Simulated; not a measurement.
## A series of single points on MgO₂

System: MgO₂ (3 atoms in the cell).
Method: DFT PBE, scalar-relativistic, plane waves, PAW, PAW set soft_1, no spin polarisation.

The 5 runs differ only in the geometry, by a strain of the cell at fixed fractional positions. Against run 3, the strain is εxx = −0.5 η, εyy = −0.5 η and εzz = η. The structure derives from a Materials Project entry.

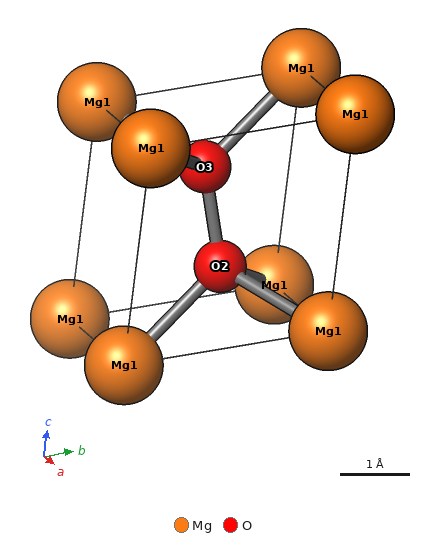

Figure 1. The structure of run 3 (ball-and-stick view of the cell of the calculation, set on other vectors, seen slightly off an axis; atoms are numbered from 1 in the order of the input).

**Input of run 3**
```yaml
crystal:
  lattice:
    - [1.6032181857, 0.9256184511, 3.4865329074]
    - [-1.6032181857, 0.9256184511, 3.4865329074]
    - [0.0, -1.8512369021, 3.4865329074]
  atoms:
    - { symbol: Mg, position: [0.0, 0.0, 0.0] }
    - { symbol: O, position: [0.3961304379, 0.4616237069, 0.4288770724] }
    - { symbol: O, position: [0.6038695621, 0.5383762931, 0.5711229276] }
basis:
  ecutwfc: 520.0
kpoints:
  mp_grid: { grid: [12, 12, 12] }
hamiltonian:
  xc: pbe
  pseudopotentials: { kind: paw, paw: { folder: soft_1 } }
scf:
  occupations: { method: gaussian, width: 0.05 }
output:
  forces: true
  stress: true
  eigenvalues: true
```

Command:
```bash
dft run input.yaml --threads 1 --pin off --max-ram 2048MiB --backend cpu --events-out ev --progress --plain --runs-dir out
```

Lattice vectors (Å) and fractional positions of run 3:
```
   1.603218    0.925618    3.486533
  -1.603218    0.925618    3.486533
   0.000000   -1.851237    3.486533
Mg  0.000000  0.000000  0.000000
O   0.396130  0.461624  0.428877
O   0.603870  0.538376  0.571123
```

Run 2 differs from it as follows:
```diff
-    - [1.6032181857, 0.9256184511, 3.4865329074]
-    - [-1.6032181857, 0.9256184511, 3.4865329074]
-    - [0.0, -1.8512369021, 3.4865329074]
+    - [1.6312745039, 0.941816774, 3.3645042556]
+    - [-1.6312745039, 0.941816774, 3.3645042556]
+    - [0.0, -1.8836335479, 3.3645042556]
```

**Results, with one run withheld**

| run | strain parameter η (%) | free energy per atom, from the lowest run given (meV) | pressure (GPa) | gap on the mesh (eV) |
| --- | --- | --- | --- | --- |
| 1 | −7.0000 | 80.23 | 6.81 | 2.97 |
| 2 | −3.5000 | ? | ? | ? |
| 3 | 0.0000 | 0.00 | −0.33 | 2.10 |
| 4 | 3.5000 | 28.20 | −2.23 | 1.41 |
| 5 | 7.0000 | 94.27 | −3.17 | 0.76 |

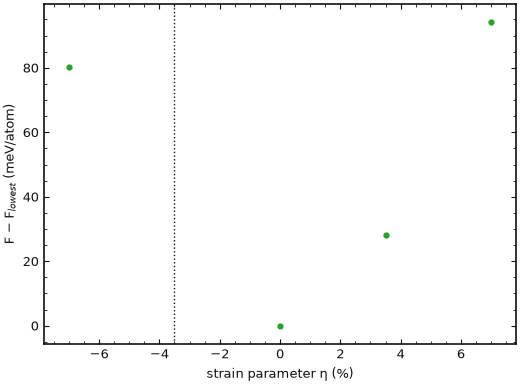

Figure 2. Free energy per atom of the runs given; the dotted line marks run 2.

Fit the runs given and predict run 2.

A quadratic polynomial in the coordinate, fitted to the 4 runs given, misses them by at most 1.67 meV per atom. With x = η − 0.8750, it reads F = 3.5324 + 4.1414 x + 1.7593 x² (meV per atom). At run 2 it gives 19.09 meV per atom, and the run itself gives 15.19. The fit has its minimum at η = −0.3020 %. So low a polynomial doesn't follow these energies more closely. The gap on the mesh goes, without turning, from 2.97 eV in run 1 to 0.76 eV in run 5; run 2 has 2.84 eV. These are gaps of this functional on this mesh, which can miss the band edges; they aren't the measured gap.

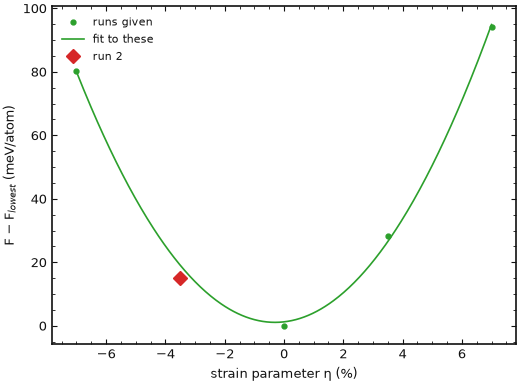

Figure 3. The fit and the withheld run.

**Output, shortened to warnings, some set-up lines, iterations and results (run 2)**
```
Basis set: ecut = 520 eV, 829 PW (Γ), exchange–correlation on 60×60×60 points (8 copies of the dense FFT grid, shifted against one another)
Symmetry: 2 space group operations
k-points: 868 of 1728
Initial density: superposition of atomic densities (chi_scale 0.1, normalization cell, long waves kept (reshape's long-wave potential 0.00 eV rms))
[...]
SCF iter   1: F=—  HF=-3059.614098 eV  |F-HF|=—  |Δ(HF+E_count)|=         —  Δρ=1.33e-1  dr2=3.22e0  ethr=3.10e-3  ⟨swp⟩=6.0  Hψ=76150  notcnv=0
SCF iter   2: F=—  HF=-3058.510607 eV  |F-HF|=—  |Δ(HF+E_count)|=    1.10e0  Δρ=5.27e-2  dr2=3.43e-1  ethr=3.10e-3  ⟨swp⟩=3.0  Hψ=34545  notcnv=0
SCF iter   3: F=—  HF=-3058.468935 eV  |F-HF|=—  |Δ(HF+E_count)|=   4.17e-2  Δρ=1.12e-2  dr2=1.38e-2  ethr=1.56e-3  ⟨swp⟩=3.0  Hψ=24748  notcnv=0  defer=2
SCF iter   4: F=—  HF=-3058.474375 eV  |F-HF|=—  |Δ(HF+E_count)|=   5.44e-3  Δρ=1.00e-3  dr2=2.51e-4  ethr=6.25e-5  ⟨swp⟩=2.0  Hψ=29555  notcnv=0
SCF iter   5: F=—  HF=-3058.474564 eV  |F-HF|=—  |Δ(HF+E_count)|=   1.89e-4  Δρ=2.78e-4  dr2=1.47e-5  ethr=1.14e-6  ⟨swp⟩=2.3  Hψ=18527  notcnv=0
SCF iter   6: F=—  HF=-3058.474581 eV  |F-HF|=—  |Δ(HF+E_count)|=   1.71e-5  Δρ=2.12e-5  dr2=5.20e-8  ethr=4.55e-10  ⟨swp⟩=5.2  Hψ=78915  notcnv=0
SCF iter   7: F=-3058.474581 eV  HF=-3058.474581 eV  |F-HF|=4.14e-10  |Δ(HF+E_count)|=   7.47e-8  Δρ=2.28e-6  dr2=7.19e-10  ethr=2.36e-10  ⟨swp⟩=2.0  Hψ=48540  notcnv=0
SCF 1 converged in 7 iterations: F = -3058.474581 eV  dr2 = 7.19e-10
SCF converged after 7 iterations
Free energy (F): -3058.474581 eV
Harris-Foulkes:  -3058.474581 eV  (|F-HF|=4.14e-10)
Internal energy: -3058.474581 eV  (E = F + TS)
E sigma→0 (E₀):  -3058.474581 eV
Fermi energy:    8.209056 eV
--- Per-component energies (eV) ---
  E_band       = -354.250583
  E_kinetic    = 408.769435
  E_local      = -2233.447582  (includes V_loc(G=0)·N_el)
  E_nonlocal   = 300.116371
  E_hartree    = 758.408218
  E_xc         = -170.350106
  E_vxc        = -217.711042  (∫ρ·V_xc dr)
  E_paw        = -625.550815  (= ΣΔE_a)
  E_vpaw       = -128.794964  (= ΣTr[D̂ρ^β])
  E_aug_tail   = 0.000405  (compensation charges beyond the density's cutoff)
  E_ewald      = -1496.420507
  E_smearing   = -0.000000  (= −TS)
  E_closure    = -0.000000  (closes the sum)
  Σ components = -3058.474581   (vs F -3058.474581, Δ=0.00e0)
--- Forces (eV/Å), atoms counted from 1 ---
  atom   1  Mg     0.00000000     0.00000000     0.00000000
  atom   2  O      0.38505671    -0.15160695    -0.84497208
  atom   3  O     -0.38505671     0.15160695     0.84497208
  max |Σ_I F_I| component: 0.00e0 eV/Å
--- Stress (GPa, compression-positive) ---
       -2.673609      -3.383593       4.220002
       -3.383596      -3.249183      -0.836881
        4.220005      -0.836880      13.836856
  P = ⅓ Tr σ = 2.6380 GPa (26.380 kbar)
```

Run times: 5 timed runs behind this (PBE single point; inputs of 3 atoms) needed 30 to 33 s of wall time each (median 32 s), on one thread of Intel Xeon Platinum 8259CL (Skylake/Cascade Lake). The hosts were shared with other jobs. The program was a development build.
